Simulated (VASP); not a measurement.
# Where the states of La₂O₃ lie

La₂O₃ in the trigonal space group P3̄m1, with a = 3.919 Å and c = 6.099 Å. Computed with PBE in VASP (12 × 12 × 7 k-points). The curves are smoothed (Gaussian, σ = 0.1 eV). Projections count the spheres around the atoms, so they don't add up to the total; percentages are shares of the projected part. Zero is the top of the valence band.

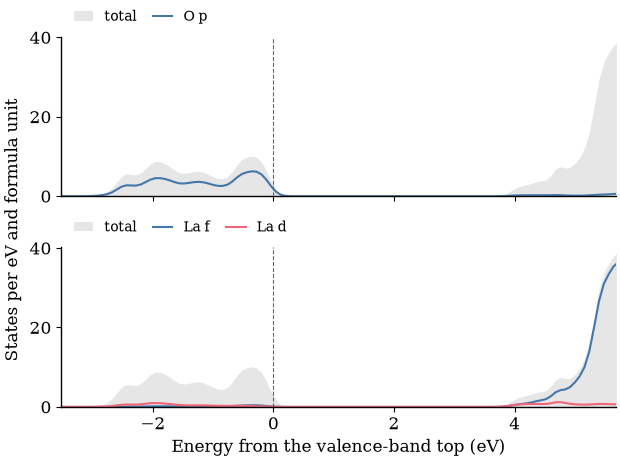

## Questions

1. What are the highest filled states made of?
2. Where in the plot is the highest peak of filled states, and what makes it?
3. How wide is the gap?

## Answers

1. Mostly O p (85 %), counted over the uppermost 1 eV.
2. Near −0.4 eV; mainly O p (86 %).
3. About 3.9 eV.

PBE as a rule gives too small a gap. Empty 4f states come out too low at this level.

Run time: 86 s on 4 MPI ranks of AMD EPYC 7R43 (Zen 3), shared host (VASP, SCF and DOS, PBE+D3(BJ), La2O3, 5 atoms, k-mesh 12×12×7, cutoff 520 eV).
